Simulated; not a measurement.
Single-point calculation, with input and output: GdTlS$_{2}$ (part 1 of 2)

- system: GdTlS$_{2}$ (4 atoms in the cell)
- method: DFT, r2SCAN, PAW with the program's default frozen-core files, scalar-relativistic, no spin polarisation

The structure derives from a Materials Project entry. Its volume is 0.76 times that of the source entry. It belongs to a series of runs on one base structure; here: volume scaled by 0.76, no spin polarisation, PAW files. Figures and captions count atoms from 1; the log counts them from 0 in places.

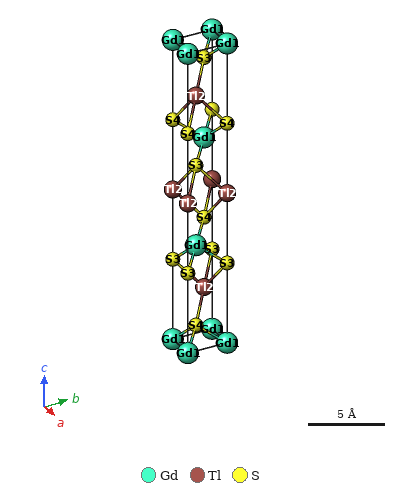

*The structure as given in the input (ball-and-stick view of the cell 3 times as large as that of the calculation, set on its symmetry axes, seen slightly off an axis; atoms are numbered from 1 in the order of the input).*

### Input file
```yaml
crystal:
  lattice:
    - [1.855871432, 1.0714878708, 6.8324348327]
    - [-1.855871432, 1.0714878708, 6.8324348327]
    - [0.0, -2.1429757417, 6.8324348327]
  atoms:
    - { symbol: Gd, position: [0.0, 0.0, 0.0] }
    - { symbol: Tl, position: [0.5, 0.5, 0.5] }
    - { symbol: S, position: [0.26665034, 0.26665034, 0.26665034] }
    - { symbol: S, position: [0.73334966, 0.73334966, 0.73334966] }
kpoints:
  mp_grid: { grid: [7, 7, 7] }
scf:
  occupations: { method: fermi_dirac, width: 0.02 }
hamiltonian:
  xc: r2scan
  pseudopotentials: { kind: paw }
output:
  forces: true
  stress: true
  eigenvalues: true
  write_density: true
  write_potential: true
  elf: true
  volumetric_format: npy
```

Launch command:
```bash
dft run input.yaml --threads 2 --pin off --max-ram 6144MiB --backend cpu --events-out ev --progress --plain --runs-dir out
```

### Log
```
basis.fft_grid_basis auto: the FFT boxes are laid along the combinations [[1, -1, 0], [0, 1, 0], [0, -1, 1]] of the cell's own vectors, 3.712, 7.161 and 3.712 Å long. The dense box has 30×54×30 points. Along the cell's own vectors, as sized, it would have 54×54×54, 3.24 times as many. Of the 12 symmetry operations that the crystal satisfies within crystal.symmetry.tolerance (time reversal apart; of a slab, those that keep its plane) the dense box along the cell's own vectors carries 12, and the one as laid loses 8 of those. basis.fft_grid_basis: typed keeps the cell's own vectors: state it where this run's energies or levels are differenced outside the engine with another run's, or held beside a run that keeps those vectors. Those combinations have planes normal to reciprocal vector 3, as the cell's own vectors have. Each planar average written beside output.write_density, output.write_potential has a row for each plane of the box: 30. The volumetric files lie along those combinations, not along the cell's own vectors: a cube or XSF file states them, and fields.json those of NumPy files.
band count auto-derived: 28 (N_el = 43.0; filled up to band 22; 26 by the electrons, moments and atoms)
Engine: dft, aarch64-unknown-linux-gnu
Pseudopotentials: kind: paw
Pseudopotential: Gd, paw, valence charge 18, recommended cutoff 500 eV (meta_gga), Gd.paw
Pseudopotential: Tl, paw, valence charge 13, recommended cutoff 500 eV (meta_gga), Tl.paw
Pseudopotential: S, paw, valence charge 6, recommended cutoff 500 eV (meta_gga), S.paw
Functional definition: r2SCAN
  parameter k0 = 0.174
  parameter k1 = 0.065
  parameter a1 = 4.9479
  exchange = r2scan_x(k0 = k0, k1 = k1, a1 = a1)
  correlation = r2scan_c
Crystal: 4 atoms, lattice volume = 81.520 Å³
Basis set: ecut = 500 eV, 2059 PW (Γ), FFT grids on a1−a2, a2, −a2+a3, exchange–correlation on 120×216×120 points (64 copies of the dense FFT grid, shifted against one another)
Bands: 28, of which v1, the nominal top of the filled ones, is band 22 counted from 1 (21 counted from 0)
Symmetry: 12 space group operations
Space group: R-3m (ITA 166), of the structure as read, at distance tolerance 4.3e-5 Å
k-points: 44 of 343
Non-local potential: Gd, projectors of the file, l = 0: 3, l = 1: 2, l = 2: 2, l = 3: 3
Non-local potential: Tl, projectors of the file, l = 0: 2, l = 1: 2, l = 2: 2, l = 3: 1
Non-local potential: S, projectors of the file, l = 0: 2, l = 1: 2, l = 2: 2
PAW form: soft (Blöchl's): semilocal exchange-correlation on the pseudo side does not see the compensation charge
PAW frozen core: Gd, regenerated for the run's functional (the file was generated under x = pbe(κ = 0.804, μ = 0.2195149727645171), c = pbe(β = 0.06672455060314922))
PAW frozen core: Tl, regenerated for the run's functional (the file was generated under x = pbe(κ = 0.804, μ = 0.2195149727645171), c = pbe(β = 0.06672455060314922))
PAW frozen core: S, regenerated for the run's functional (the file was generated under x = pbe(κ = 0.804, μ = 0.2195149727645171), c = pbe(β = 0.06672455060314922))
PAW one-centre angular grid: Gd, 2702 points (default); XC on 224 Gauss nodes
PAW one-centre angular grid: Tl, 590 points (default); XC on 160 Gauss nodes
PAW one-centre angular grid: S, 302 points (default); XC on 160 Gauss nodes
Initial density: superposition of atomic densities (chi_scale 0.1, normalization cell, long waves kept (reshape's long-wave potential 0.02 eV rms))
Initial wavefunctions: pseudopotential atomic-orbital guess
Functional: x = r2scan, c = r2scan; τ floored in thin density (d = 2e-4 eV/Å³)
SCF iter   1: F=—  HF=-22616.008376 eV  |F-HF|=—  |Δ(HF+E_count)|=         —  Δρ=4.87e-2  dr2=8.03e0  dr2_τ=2.39e-1  ethr=3.10e-3  ⟨swp⟩=5.8  Hψ=4941  notcnv=0
preconditioner: auto → Kerker (q_TF=auto, 2.452 Å⁻¹)  [metal: Δε(μ)=0.003 eV  Ē_g=9.504 eV  σ=0.020 eV  W_gap=0.04  n_scr=22 (ndim 8)  ℏωp=26.3 eV  f_vac=0.000  D(μ)=12.43/eV (n_scr^D=196)]
SCF iter   2: F=—  HF=-22612.012855 eV  |F-HF|=—  |Δ(HF+E_count)|=    4.00e0  Δρ=2.91e-2  dr2=3.57e0  dr2_τ=1.76e-2  ethr=3.10e-3  ⟨swp⟩=3.2  Hψ=2231  notcnv=0  defer=37
SCF iter   3: F=—  HF=-22611.255186 eV  |F-HF|=—  |Δ(HF+E_count)|=   7.58e-1  Δρ=1.88e-2  dr2=7.83e-1  dr2_τ=2.17e-2  ethr=3.10e-3  ⟨swp⟩=3.2  Hψ=2364  notcnv=0  defer=12
SCF iter   4: F=—  HF=-22611.024848 eV  |F-HF|=—  |Δ(HF+E_count)|=   2.30e-1  Δρ=1.01e-2  dr2=1.74e-1  dr2_τ=2.02e-3  ethr=1.82e-3  ⟨swp⟩=4.2  Hψ=2721  notcnv=0  defer=12
SCF iter   5: F=—  HF=-22610.966383 eV  |F-HF|=—  |Δ(HF+E_count)|=   5.85e-2  Δρ=5.89e-3  dr2=4.01e-2  dr2_τ=1.72e-3  ethr=4.05e-4  ⟨swp⟩=3.3  Hψ=2155  notcnv=0  defer=3
SCF iter   6: F=—  HF=-22610.882545 eV  |F-HF|=—  |Δ(HF+E_count)|=   8.38e-2  Δρ=3.14e-3  dr2=9.49e-3  dr2_τ=1.28e-4  ethr=9.33e-5  ⟨swp⟩=3.1  Hψ=2619  notcnv=0  defer=3
SCF iter   7: F=—  HF=-22610.858996 eV  |F-HF|=—  |Δ(HF+E_count)|=         —  Δρ=3.35e-2  dr2=1.01e-1  dr2_τ=2.06e-2  ethr=2.21e-5  ⟨swp⟩=3.0  Hψ=2976  notcnv=0  defer=4
Mixer restart at iter 7: flushing history
SCF iter   8: F=—  HF=-22613.157306 eV  |F-HF|=—  |Δ(HF+E_count)|=    2.30e0  Δρ=5.12e-3  dr2=1.03e-2  dr2_τ=6.14e-4  ethr=2.21e-5  ⟨swp⟩=4.9  Hψ=3000  notcnv=0  defer=4
SCF iter   9: F=—  HF=-22613.160294 eV  |F-HF|=—  |Δ(HF+E_count)|=   2.99e-3  Δρ=9.09e-4  dr2=1.96e-3  dr2_τ=2.12e-4  ethr=2.21e-5  ⟨swp⟩=3.0  Hψ=2888  notcnv=0  defer=56
SCF iter  10: F=—  HF=-22613.165117 eV  |F-HF|=—  |Δ(HF+E_count)|=   4.82e-3  Δρ=2.17e-3  dr2=5.41e-3  dr2_τ=3.63e-5  ethr=4.55e-6  ⟨swp⟩=3.0  Hψ=2539  notcnv=0  defer=56
SCF iter  11: F=—  HF=-22613.157678 eV  |F-HF|=—  |Δ(HF+E_count)|=   7.44e-3  Δρ=5.19e-4  dr2=3.10e-4  dr2_τ=1.41e-5  ethr=4.55e-6  ⟨swp⟩=3.0  Hψ=2659  notcnv=0  defer=56
SCF iter  12: F=—  HF=-22613.157764 eV  |F-HF|=—  |Δ(HF+E_count)|=         —  Δρ=2.32e-4  dr2=7.33e-5  dr2_τ=8.25e-7  ethr=7.21e-7  ⟨swp⟩=2.0  Hψ=2712  notcnv=0  defer=56
Mixer restart at iter 12: flushing history
SCF iter  13: F=—  HF=-22613.157697 eV  |F-HF|=—  |Δ(HF+E_count)|=   6.69e-5  Δρ=9.50e-5  dr2=1.77e-5  dr2_τ=6.26e-7  ethr=1.71e-7  ⟨swp⟩=2.6  Hψ=2211  notcnv=0  defer=56
SCF iter  14: F=—  HF=-22613.157712 eV  |F-HF|=—  |Δ(HF+E_count)|=   1.52e-5  Δρ=1.60e-4  dr2=2.04e-5  dr2_τ=3.18e-7  ethr=4.11e-8  ⟨swp⟩=2.0  Hψ=2332  notcnv=0  defer=56
SCF iter  15: F=—  HF=-22613.157673 eV  |F-HF|=—  |Δ(HF+E_count)|=   3.91e-5  Δρ=3.00e-5  dr2=1.05e-6  dr2_τ=5.80e-8  ethr=4.11e-8  ⟨swp⟩=2.0  Hψ=2332  notcnv=0  defer=56
SCF iter  16: F=—  HF=-22613.157673 eV  |F-HF|=—  |Δ(HF+E_count)|=   1.67e-7  Δρ=7.14e-6  dr2=8.62e-8  dr2_τ=1.06e-9  ethr=2.44e-9  ⟨swp⟩=2.0  Hψ=2169  notcnv=0  defer=56
SCF iter  17: F=—  HF=-22613.157673 eV  |F-HF|=—  |Δ(HF+E_count)|=   5.69e-9  Δρ=3.66e-6  dr2=2.56e-8  dr2_τ=1.92e-10  ethr=2.01e-10  ⟨swp⟩=2.0  Hψ=1800  notcnv=0  defer=56
SCF iter  18: F=-22613.157673 eV  HF=-22613.157673 eV  |F-HF|=1.33e-8  |Δ(HF+E_count)|=   1.64e-8  Δρ=3.55e-6  dr2=1.26e-8  dr2_τ=3.51e-11  ethr=5.96e-11  ⟨swp⟩=13.5  Hψ=8743  notcnv=0
SCF 1 converged in 18 iterations: F = -22613.157673 eV  dr2 = 1.26e-8
  greatest PAW one-centre occupation: 0.981 electrons in one spin orbital (limit 2), on the Gd atom at site 0 (counted from 0), in its partial waves of l = 0
Symmetry: 6 space group operations
k-points: 60 of 343
```

The run behind this (4 atoms in its input) took 70 s of wall time on 2 threads of Arm Neoverse V1, with a peak memory of 0.61 GiB. The host was shared, and the program was a development build.
